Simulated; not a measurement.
# V_F (site 1) in YF3 (Pnma), charge 0, part 2 of 2

How does the lattice of YF3 (Pnma) respond to V_F (site 1) at charge 0, and which states lie at the filling edge? The model is a cell of 64 host atoms with 1 F taken out.

Plane-wave PAW DFT, LDA; relaxation and single points of a defect supercell.

So far: Set-up; Geometry, LDA.

### Step 3. Levels and charges at this geometry

Level of this step: plane-wave PAW DFT, LDA; single point of a neutral defect supercell on the structure relaxed with LDA.

This run also reports how far each state near the gap is spread, and the spin density at the nuclei.

q0_M1.point/input.yaml

```yaml
crystal:
  checkpoint: "../q0_M1.relax.run"
  host: checkpoint
basis:
  ecutwfc: 420
  xc_grid: 2
hamiltonian:
  xc: lda
kpoints:
  mp_grid: { grid: [1, 1, 1], shift: [0.25, 0.25, 0.25] }
magnetization:
  spin_polarized: true
  initial_magnetization: 1
  spin_locking: { lock_magnetization: hard }
scf:
  occupations: { method: fixed }
  max_iter: 80
output:
  forces: true
  eigenvalues: true
  charged_corrections:
    epsilon: [2.84, 2.78, 2.71]
    static_epsilon: [9.26, 9.05, 12.51]
    defect_position: [0.364083, 0.385917, 0.542989]
  eigenstates: { localisation: true }
  populations: true
  efg: {}
  band_densities: [{ bands: [v1, v1] }, { bands: [c1, c1] }]
  write_density: true
  write_potential: true
  volumetric_format: npy
checkpoint:
  write: "../q0_M1.point.run"
  compress: false
  write_wavefunctions: false
  write_every: 100000
```

Run with:

```console
$ dft run input.yaml --threads 4 --pin off --max-ram 6594MiB --backend cpu --events-out ev --progress --plain --runs-dir out
```

Numbers of over 12 decimals in the logs are rounded to 6 here.

Log:

```text
[...]
crystal.checkpoint: the structure is that of <dir>, a `relax` run, at its step 5: its result, under lda at a charge of 0 e; 63 atoms read, 0 with a starting moment; no density is read with it (checkpoint.read); crystal.structure_sha256 for this input is
Y: output.efg is read without spin–orbit coupling, which moves field gradients at and beside such atoms by some per cent and up to a factor of two; PAW files take it under magnetization.noncollinear and magnetization.spin_orbit
[...]
Crystal: 63 atoms, lattice volume = 725.146 Å³
Basis set: ecut = 420 eV, 14155 PW (Γ), exchange–correlation on 128×128×120 points (8 copies of the dense FFT grid, shifted against one another)
Bands: 316, of which v1, the nominal top of the filled ones, is band 253 counted from 1 (252 counted from 0)
Symmetry: 1 space group operations
[...]
k-points: 1
[...]
Starting moments: Σ|m| = 1 μB on 63 of 63 sites
[...]
SCF iter   1: F=—  HF=-97395.170089 eV  |F-HF|=—  |Δ(HF+E_count)|=         —  Δρ=5.66e-2 (↑5.66e-2 ↓5.49e-2)  dr2=8.51e1  dr2_m=7.34e-2  M=1.000 μB ∫|m|=1.064 μB  β_m=0.30  ethr=3.10e-3  ⟨swp⟩=5.0  Hψ=1946  notcnv=0  defer=122
[...]
SCF iter  11: F=-97368.702680 eV  HF=-97368.702680 eV  |F-HF|=4.06e-8  |Δ(HF+E_count)|=   1.90e-7  Δρ=1.70e-6 (↑1.69e-6 ↓1.70e-6)  dr2=5.92e-8  dr2_m=2.47e-10  M=1.000 μB ∫|m|=1.013 μB  ethr=1.98e-11  ⟨swp⟩=14.0  Hψ=4951  notcnv=0
SCF 1 converged in 11 iterations: F = -97368.702680 eV  dr2 = 5.92e-8
[...]
SCF converged after 11 iterations
Stability checked in part: among states of this total moment the steps that led to this state did not find it unstable. No probe was made; neither looks for a lower state of another moment (fixed_total_moment; see scf.lower_state_search)
Magnetization: 1.0000 μB (253.0000 up, 252.0000 down)
Absolute magnetization: 1.0143 μB (∫|ρ↑−ρ↓|, with the PAW one-centre terms)
[...]
Per-site moments (μB) at R_I (Å): [(0.055738, 0.927590), (0.000256385, 0.931501), (0.000455963, 0.930391), [... 60 left out ...]
Free energy (F): -97368.702680 eV
[...]
Internal energy: -97368.702680 eV  (E = F + TS)
E sigma→0 (E₀):  -97368.702680 eV
Fermi energy:    11.527748 (↑ 11.527748, ↓ 5.628182) eV
[...]
--- Forces (eV/Å), atoms counted from 1 ---
  atom   1  Y     -0.00283375    -0.00048926    -0.00009054
  atom   2  Y      0.00016230     0.00026843    -0.00073320
  [... 2 atoms left out ...]
  atom   5  Y     -0.00015209    -0.00030728    -0.00057368
  [... 5 atoms left out ...]
  atom  11  F     -0.00078065     0.00035433     0.00099317
  [... 3 atoms left out ...]
  atom  15  F      0.00025060    -0.00048515     0.00078550
  [... 12 atoms left out ...]
  atom  28  F     -0.00046746    -0.00075431     0.00043560
  [... 2 atoms left out ...]
  atom  31  F      0.00053611     0.00073855     0.00057105
  [... 5 atoms left out ...]
  atom  37  Y      0.00015704    -0.00021685     0.00002611
  [... 3 atoms left out ...]
  atom  41  F      0.00029168     0.00007616    -0.00087411
  [... 15 atoms left out ...]
  atom  57  F      0.00015649    -0.00019759    -0.00062119
  [... 4 atoms left out ...]
  atom  62  F      0.00057472     0.00055202    -0.00074182
  [... 1 atom left out ...]
  max |Σ_I F_I| component: 8.87e-6 eV/Å
--- PAW observables at the nuclei: V_zz in 10²¹ V/m², potentials from the cell's mean, atoms counted from 1 ---
  atom   1  Y  V_zz =    +8.232974   η = 0.0644   by run symmetry: allowed
            electrostatic potential = -5715.457397 V   contact ρ = 441922.050126 e/Å³   contact ρ_s (e/Å³): all electrons +1.993531, valence +2.002868
  [... 6 lines on atoms farther from the defect left out ...]
  atom   5  Y  V_zz =    +8.823326   η = 0.3069   by run symmetry: allowed
[...]
atom  11  F  V_zz =    -4.701463   η = 0.4870   by run symmetry: allowed
[...]
atom  15  F  V_zz =    -4.629080   η = 0.5807   by run symmetry: allowed
[...]
atom  28  F  V_zz =    -4.691311   η = 0.4892   by run symmetry: allowed
[...]
atom  31  F  V_zz =    -4.612036   η = 0.5797   by run symmetry: allowed
[...]
atom  37  Y  V_zz =    +8.336274   η = 0.1095   by run symmetry: allowed
[...]
atom  41  F  V_zz =    -4.609740   η = 0.5771   by run symmetry: allowed
[...]
atom  57  F  V_zz =    -4.618542   η = 0.5748   by run symmetry: allowed
[...]
atom  62  F  V_zz =    -4.670341   η = 0.4694   by run symmetry: allowed
[...]
--- Band table (eV) ---
[...]
--- Löwdin populations: 63 sites ---
  site symbol       q [e]    m [muB]
     0      Y      9.8069     0.2773
     1      Y      9.6877     0.0039
  [... 2 atoms left out ...]
     4      Y      9.8246     0.2653
  [... 5 atoms left out ...]
    10      F      7.4007     0.0048
  [... 3 atoms left out ...]
    14      F      7.3990     0.0067
  [... 12 atoms left out ...]
    27      F      7.4004     0.0047
  [... 2 atoms left out ...]
    30      F      7.3987     0.0066
  [... 5 atoms left out ...]
    36      Y      9.7996     0.2746
  [... 3 atoms left out ...]
    40      F      7.4000     0.0033
  [... 15 atoms left out ...]
    56      F      7.4003     0.0033
  [... 4 atoms left out ...]
    61      F      7.3982     0.0041
  [... 1 atom left out ...]
  spilling = 0.002845 (of n_electrons = 505.000000)
--- Band densities, each state counted as filled ---
  window                                       electrons  max residual (eV)  cut levels
  bands: [v1, v1]                    1.000000 + 1.000000             6.0e-5           0
  bands: [c1, c1]                    1.000000 + 1.000000             3.0e-4           0
```

Elapsed: 49 s, on 4 threads of Arm Neoverse V2, shared host; peak memory 2.3 GiB; 3.2 min of CPU time.

In the SCF lines HF is the Harris–Foulkes energy and dr2 the Hartree energy of the density residual, in eV; the loop may stop once dr2 is under the threshold and the program's other checks hold. Hψ counts applications of the Hamiltonian.

States next to the filling edge at the first k-point, on the run's own zero (eigenstates.tsv). The participation number counts the atoms that a state is spread over, of 63; bands count from 0.

```tsv
spin	band	energy (eV)	occupation	participation	largest share on	share
down	246	5.576	1.00	28.0	F19	0.07
down	247	5.586	1.00	36.6	F32	0.06
down	248	5.602	1.00	37.5	F42	0.05
down	249	5.611	1.00	30.4	F54	0.06
down	250	5.621	1.00	20.6	F51	0.11
down	251	5.628	1.00	31.4	F17	0.06
down	252	12.431	0.00	9.1	Y1	0.18
down	253	13.861	0.00	17.1	Y1	0.15
down	254	13.925	0.00	30.0	Y2	0.07
down	255	13.971	0.00	29.6	Y37	0.09
down	256	13.997	0.00	28.8	Y38	0.08
up	247	5.583	1.00	35.8	F32	0.06
up	248	5.598	1.00	37.9	F42	0.06
up	249	5.608	1.00	31.2	F54	0.05
up	250	5.619	1.00	20.3	F51	0.12
up	251	5.626	1.00	31.3	F17	0.06
up	252	11.528	1.00	9.0	Y37	0.19
up	253	13.620	0.00	9.4	Y5	0.22
up	254	13.860	0.00	15.3	Y37	0.21
up	255	13.926	0.00	25.1	Y3	0.10
up	256	13.985	0.00	24.2	Y38	0.09
up	257	14.027	0.00	30.7	Y36	0.07
```

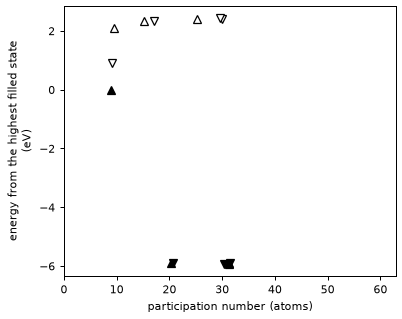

States next to the filling edge at the first k-point: energy against spread. Filled marks are occupied, open marks empty; triangles up and down are the spins.

Under LDA at one point at (¼, ¼, ¼), the highest filled state is spin up, spread over 9 of 63 atoms, and the lowest empty one, 0.90 eV above it, is spin down, spread over 9 of 63 atoms.

Valence electrons by atom (Löwdin), nearest atoms first, with the excess over far atoms of the same element, which can also hold differences between inequivalent host sites (the log counts sites from 0):

```tsv
atom	distance from the centre (Å)	electrons	excess
Y37	2.29	9.800	0.114
Y1	2.31	9.807	0.121
Y5	2.45	9.825	0.139
F31	2.48	7.399	-0.010
F15	2.49	7.399	-0.010
F11	2.69	7.401	-0.008
F28	2.70	7.400	-0.009
F41	2.72	7.400	-0.009
```

The largest moments in the atoms' spheres: Y1 0.06, Y5 0.05, Y37 0.05, F15 0.01, F31 0.01, F11 0.01 μB.

Contact couplings A = (2/3) μ0 ge μB gN μN ρs / (2S h), for each element's most abundant magnetic isotope:

```tsv
atom	isotope	distance from the centre (Å)	contact spin density (e/Å³)	A (MHz)
Y37	89Y	2.29	2.12	-69.1
Y1	89Y	2.31	1.99	-65.0
F15	19F	2.49	0.103	64.2
F31	19F	2.48	0.1000	62.3
F11	19F	2.69	0.0939	58.6
F28	19F	2.70	0.0938	58.5
F62	19F	2.75	0.0839	52.3
F19	19F	4.26	0.0835	52.1
F47	19F	2.75	0.0816	50.9
Y5	89Y	2.45	1.40	-45.6
```

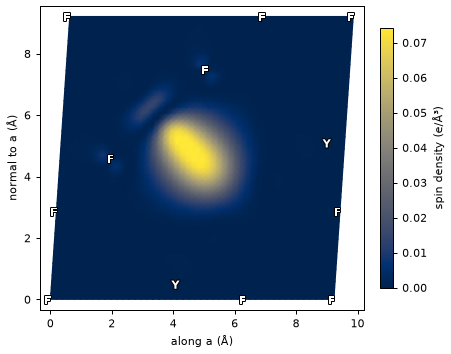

Spin density in the ab plane at fractional z = 0.541, through the centre, with atoms of Y and F within 0.45 Å of it.

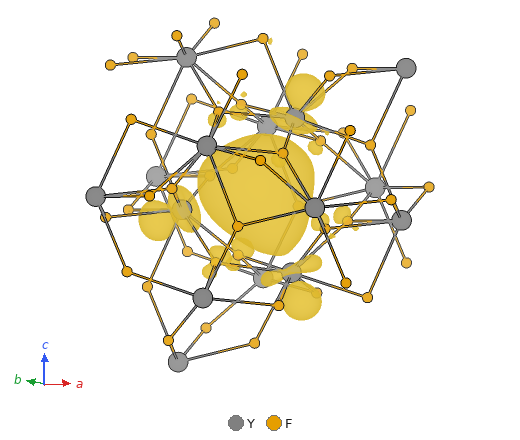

Surface of spin density = 0.015 e/Å³, which holds about 70 % of the integral of its size. Atoms within 5.5 Å of the centre are drawn.

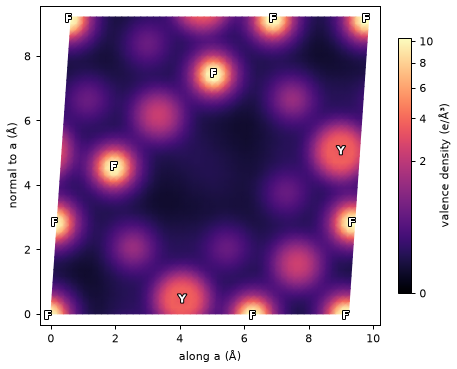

Valence density in the ab plane at fractional z = 0.541, through the centre, with atoms of Y and F within 0.45 Å of it. It is the smooth field of the valence electrons, not physical close to the nuclei. The colour scale is stretched toward low values.

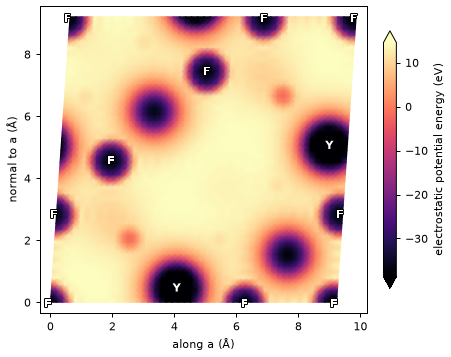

Electrostatic potential energy in the ab plane at fractional z = 0.541, through the centre, with atoms of Y and F within 0.45 Å of it. With pseudopotentials it is smooth inside the atoms' cores, unlike the true potential.

### Step 4. Results

| Property | Result |
| --- | --- |
| charge | 0 |
| total moment | 1.00 μB, locked in the input |
| energy gained in the first finished relaxation of this state as set up | 2.10 eV, from the randomly displaced start |
| largest displacement from the ideal sites | 0.05 Å |
| atoms nearest to the centre | Y 2.29, Y 2.31, Y 2.45, F 2.48, F 2.49, F 2.69, F 2.70, F 2.72, F 2.72, F 2.75, F 2.75 Å |
| highest filled state at the first k-point | spin up, spread over 9 of 63 atoms |
| lowest empty state at the first k-point | 0.90 eV above it, spin down, spread over 9 of 63 atoms |
| largest contact hyperfine coupling | -69 MHz (89Y, Y37) |

In words: At charge 0 the cell relaxes by 2.10 eV from its start (a figure that depends in part on that start) in its first finished relaxation; after the last one (LDA) atoms stand up to 0.05 Å from the ideal sites; at the first k-point the highest filled state is spread over 9 of 63 atoms and the lowest empty one lies 0.90 eV above it. place-levels (LDA) holds charge 0 at 1 μB, and puts (+1/0) at 5.92 eV and (0/−1) at 6.73 eV above the valence top, with a gap of 8.08 eV. The energy fell by 2.104 eV from the randomly displaced start; against the sites as typed, F15 ends farthest off, by 0.05 Å, once the mean shift is taken out. Keep in mind: one k-point off the zone centre stands for the whole zone; the images are only 8.5 Å apart; LDA makes the gap too small and tends to spread out bound carriers.

[Logs are printed without paths, hosts, clocks, repeated set-up lines and the standing remarks that a program may print on its own settings, such as how far it seeks lower states.]

[Hosts, paths, dates, database ids (printed as entryN), source tags and the programs' standing remarks are cut or masked in the printed files.]

[A defect's name tells the site on which it was built; relaxed atoms can leave that site.]

[For some hosts the program warned that the k-mesh of the response run may be too coarse for force constants and the static dielectric constant; such warnings are not shown here.]
